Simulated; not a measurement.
# How many bands does the GW gap of VAg3O4 (C2/c) need?, part 2 of 2

Wanted: a G0W0 gap for VAg3O4 (C2/c) that is converged in bands and cutoff, or an estimate of the limit.

G0W0 on LDA, plane waves, PAW. Known limits of the many-body steps: not at the basis limit; no spin polarisation; d shell near the gap, gap tends to lie low; d states lean on the start; no spin-orbit coupling; coarse k mesh.

So far. Step 4 (972 empty bands, screening to 150 eV): Against the run with 4×4×2 mesh, 452 empty bands, screening to 90 eV, the gap moves by +0.06 eV. Step 5 (Changing the k mesh: 2×2×2 mesh, 452 empty bands …): Against the run with 4×4×2 mesh, 452 empty bands, screening to 90 eV, the gap moves by +0.10 eV, while the start moved by +0.10 eV. A band edge is found at another k point on this mesh.

In doubt: the elements are of a kind flagged for part-filled d or f shells, though by formal charges that shell is empty here, so the flag may not apply.

### Step 6. Changing the frequency model: 4×4×2 mesh, 452 empty bands, screening to 90 eV, plasmon pole

A plasmon pole stands in for the full frequency dependence of the screening; this run shows what that costs in accuracy.

File input.yaml:

```yaml
crystal:
  lattice:
    - [5.08835, -2.48935, 0.0]
    - [5.08835, 2.48935, 0.0]
    - [-4.4278563185, 0.0, 9.2053392351]
  atoms:
    - { symbol: V, position: [0.53616, 0.46384, 0.25] }
    - { symbol: V, position: [0.46384, 0.53616, 0.75] }
    - { symbol: Ag, position: [0.21932, 0.30098, 0.40231] }
    - { symbol: Ag, position: [0.69902, 0.78068, 0.09769] }
    - { symbol: Ag, position: [0.78068, 0.69902, 0.59769] }
    - { symbol: Ag, position: [0.30098, 0.21932, 0.90231] }
    - { symbol: Ag, position: [0.0, 0.0, 0.0] }
    - { symbol: Ag, position: [0.0, 0.0, 0.5] }
    - { symbol: O, position: [0.85462, 0.38242, 0.21073] }
    - { symbol: O, position: [0.61758, 0.14538, 0.28927] }
    - { symbol: O, position: [0.14538, 0.61758, 0.78927] }
    - { symbol: O, position: [0.38242, 0.85462, 0.71073] }
    - { symbol: O, position: [0.24073, 0.57213, 0.1027] }
    - { symbol: O, position: [0.42787, 0.75927, 0.3973] }
    - { symbol: O, position: [0.75927, 0.42787, 0.8973] }
    - { symbol: O, position: [0.57213, 0.24073, 0.6027] }
kpoints:
  mp_grid: { grid: [4, 4, 2] }
hamiltonian:
  xc: lda
scf:
  occupations: { method: fixed }
gw:
  n_empty_bands: 452
  ecut_chi: 90
  qp_bands: [v4, c4]
  qp_kpoints: band_edges
  screening: { model: godby_needs }
```

Launch:

```console
> dft run input.yaml --threads 24 --pin off --max-ram 82944MiB --backend cuda --events-out ev --progress --plain --runs-dir out --devices 1 --max-vram 78GiB
```

Numbers of over 12 decimals in the logs are rounded to 6 here.

What it wrote:

```text
GPUs: using 1 of 1 available (devices: 1).
[...]
Crystal: 16 atoms, lattice volume = 233.202 Å³
Basis set: ecut = 420 eV, 4553 PW (Γ)
Bands: 113, of which v1, the nominal top of the filled ones, is band 94 counted from 1 (93 counted from 0)
Symmetry: 4 space group operations
[...]
k-points: 14 of 32
[...]
7    96     10.9525   -15.2744    -4.8817   -21.5231  0.7872    12.3288    12.3194  root
     7    97     11.3107   -16.0782    -5.5903   -23.2744  0.7728    12.9326    12.9166  root
[...]
13    95     10.9902   -14.4697    -5.1053   -20.9335  0.7881    12.3587    12.3487  root
    13    96     10.9902   -14.4697    -5.1053   -20.9335  0.7881    12.3587    12.3487  root
    13    97     11.1755   -15.0265    -3.7237   -19.8234  0.7997    12.2537    12.2487  root
    13    98     11.1755   -15.0265    -3.7237   -19.8234  0.7997    12.2537    12.2487  root
[key lines of the parts left out:]
SCF converged after 10 iterations
```

Elapsed: 18 s, on 1 × NVIDIA GB200 (shared by 2 runs) with 24 threads of Arm Neoverse V2, shared host; peak memory 3.1 GiB; 2.4 min of CPU time.

Numbers from this step:

```
bands summed                                 : 546
plasmon-pole fit frequency                   : 33.34 eV
RPA ε∞ on this mesh (eigenvalues)            : 6.298, 6.312, 7.240
plane waves in the screening matrix          : 451
G0W0 gap on the mesh                         : 1.620 eV
k of the valence top                         : 0.25, -0.25, 0
k of the conduction bottom                   : 0, 0, 0
starting gap on the mesh                     : 0.8578 eV
least direct G0W0 gap on the computed points : 2.169 eV
```

Against the run with 4×4×2 mesh, 452 empty bands, screening to 90 eV, the gap moves by −0.005 eV.

### Step 7. Changing the files: 4×4×2 mesh, 452 empty bands, screening to 90 eV, hard PAW files

Other atomic data (hard PAW) test the pseudisation: the cutoff goes from 420 to 930 eV, with the same valence electrons.

input.yaml, as its differences from that of step 6:

```diff
@@ -26,2 +26,3 @@
   xc: lda
+  pseudopotentials: { kind: paw, source: dft }
 scf:
@@ -33,2 +34,2 @@
   qp_kpoints: band_edges
-  screening: { model: godby_needs }
+  screening: { model: contour_deformation }
```

What it wrote:

```text
GPUs: using 1 of 1 available (devices: 1).
[...]
Crystal: 16 atoms, lattice volume = 233.202 Å³
Basis set: ecut = 930 eV, 15011 PW (Γ)
Bands: 113, of which v1, the nominal top of the filled ones, is band 94 counted from 1 (93 counted from 0)
Symmetry: 4 space group operations
[...]
k-points: 14 of 32
[...]
11    98     12.4593   -17.1128    -5.9810   -24.4593  0.6783    13.9267    13.8247  root ?
[...]
12    98     12.2729   -16.5669    -6.2920   -24.2885  0.6806    13.8087    13.7025  root ?
[...]
13    95     11.7523   -14.4521    -5.2686   -20.9146  0.7217    13.0115    12.9461  root
    13    96     11.7523   -14.4521    -5.2686   -20.9146  0.7217    13.0115    12.9461  root
    13    97     11.9378   -15.0048    -3.8442   -19.8017  0.7380    12.9211    12.8905  root
    13    98     11.9378   -15.0048    -3.8442   -19.8017  0.7380    12.9211    12.8905  root
[key lines of the parts left out:]
SCF converged after 13 iterations
```

It took 52 s on 1 × NVIDIA GB200 (shared by 2 runs) with 24 threads; peak memory 4.9 GiB; 2.1 min of CPU time.

Numbers from this step:

| Quantity | Value |
| --- | --- |
| bands summed | 546 |
| RPA ε∞ on this mesh (eigenvalues) | 6.295, 6.310, 7.236 |
| plane waves in the screening matrix | 451 |
| G0W0 gap on the mesh | 1.633 eV |
| k of the valence top | 0.25, -0.25, 0 |
| k of the conduction bottom | 0, 0, 0 |
| starting gap on the mesh | 0.8606 eV |
| least direct G0W0 gap on the computed points | 2.190 eV |

Against the run with 4×4×2 mesh, 452 empty bands, screening to 90 eV, the gap moves by +0.008 eV.

### Step 8. The runs together

Times are wall times on 1 × NVIDIA GB200 (shared by 2 runs) with 24 threads of Arm Neoverse V2, shared host, good to a factor of about two.

```tsv
mesh	files	frequency	bands summed	cutoff (eV)	start (eV)	G0W0 (eV)	time	host memory (GiB)
4×4×2	default PAW	contour deformation	253	45	0.858	1.599	10 s	1.7
4×4×2	default PAW	contour deformation	546	90	0.858	1.624	20 s	2.6
4×4×2	default PAW	contour deformation	1066	150	0.858	1.682	55 s	5.1
2×2×2	default PAW	contour deformation	546	90	0.957	1.722	5 s	1.8
4×4×2	default PAW	plasmon pole	546	90	0.858	1.620	18 s	3.1
4×4×2	hard PAW	contour deformation	546	90	0.861	1.633	52 s	4.9
```

The parts of the quasiparticle energy at the two band edges (eV; QP = start + Σx + Σc − Vxc):

```tsv
run	edge	start	Σx	Σc	Vxc	Z	QP
253 bands	valence top	9.45	-31.02	4.45	-26.71	0.72	9.59
253 bands	conduction bottom	10.31	-18.24	-2.12	-21.24	0.75	11.19
546 bands	valence top	9.45	-31.02	4.26	-26.71	0.72	9.40
546 bands	conduction bottom	10.31	-18.24	-2.28	-21.24	0.75	11.02
1066 bands	valence top	9.45	-31.02	4.05	-26.71	0.71	9.19
1066 bands	conduction bottom	10.31	-18.24	-2.43	-21.24	0.74	10.87
```

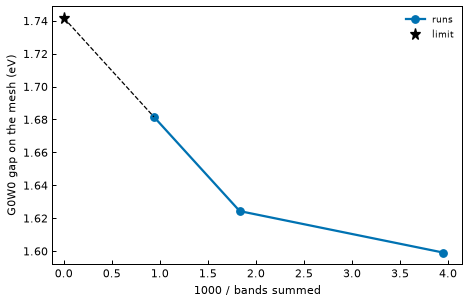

The gap against one over the number of bands; the dashed line carries the two highest rungs to the limit.

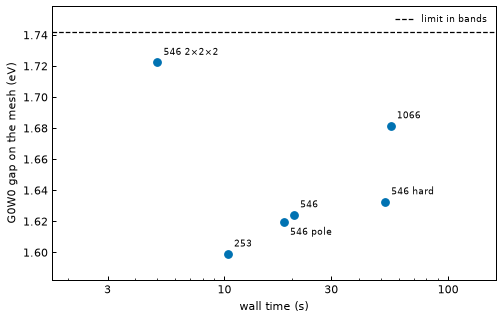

Result against wall time.

### Step 9. Summary of results

* 253 bands, 45 eV: 1.599 eV
* 546 bands, 90 eV: 1.624 eV
* 1066 bands, 150 eV: 1.682 eV
* estimated limit in bands and cutoff: 1.74 eV
* mesh and start: 4×4×2, LDA

**Reading.** A line in one over the bands through the two highest rungs gives 1.74 eV, +0.06 eV from the top rung; the pair below gives 1.65 eV, so the estimate is still climbing. The rungs stand 0.14 eV (253 bands), 0.12 eV (546 bands) and 0.06 eV (1066 bands) from it. From 253 to 1066 bands the gap moves by +0.08 eV while the time grows 5.3-fold. Σc changes by −0.40 eV at the valence top and −0.32 eV at the conduction bottom, so the levels themselves move more than the gap between them. On the 2×2×2 mesh in place of 4×4×2 the gap differs by +0.10 eV, of which +0.10 eV is already in the start. The plasmon-pole model gives −0.005 eV against contour deformation, 1 % of the correction, and saved no time in this program. Hard PAW files move the gap by +0.01 eV at equal bands and cutoff, +0.003 eV of it in the start. The 4×4×2 mesh misses a band edge: over a band path and its finer mesh (run apart) the LDA gap is 0.81 eV, so the G0W0 gap over the zone may lie about 0.04 eV below its value on the mesh. The 4×4×2 mesh is coarse for this cell (its supercell is 20 Å along the shortest edge). The RPA ε∞ on it, from the LDA start, is 6.25, 6.27 and 7.20; such meshes misread the long-range screening, most where the gap is narrow. The runs have no spin polarisation. For a closed low-spin shell that is the natural state; where a d or f shell is open it is a constraint, and the gap is then not the crystal's own. A d shell, filled or nearly so, lies near the gap. One-shot GW converges very slowly in bands there, not always from below, and on a semilocal start the gap tends to come out low; starts rich in exact exchange can overshoot instead. With d states at the gap, one-shot GW leans hard on its start. The many-body steps are scalar-relativistic: spin-orbit coupling is not in them.

[Paths, hosts, dates, memory and timing lines, banners, echoed tables and standing remarks are left out of the program output.]

[Logs are printed without paths, hosts, clocks, repeated set-up lines and the standing remarks that a program may print on its own settings, such as how far it seeks lower states.]

[Runs of the session that timed out or met a known fault of the program may be left out.]

[Cells called generated may have been cut or substituted from an entry of the Crystallography Open Database or the Materials Project.]

[Hosts, paths, dates, database ids (printed as entryN), source tags and the programs' standing remarks are cut or masked in the printed files.]
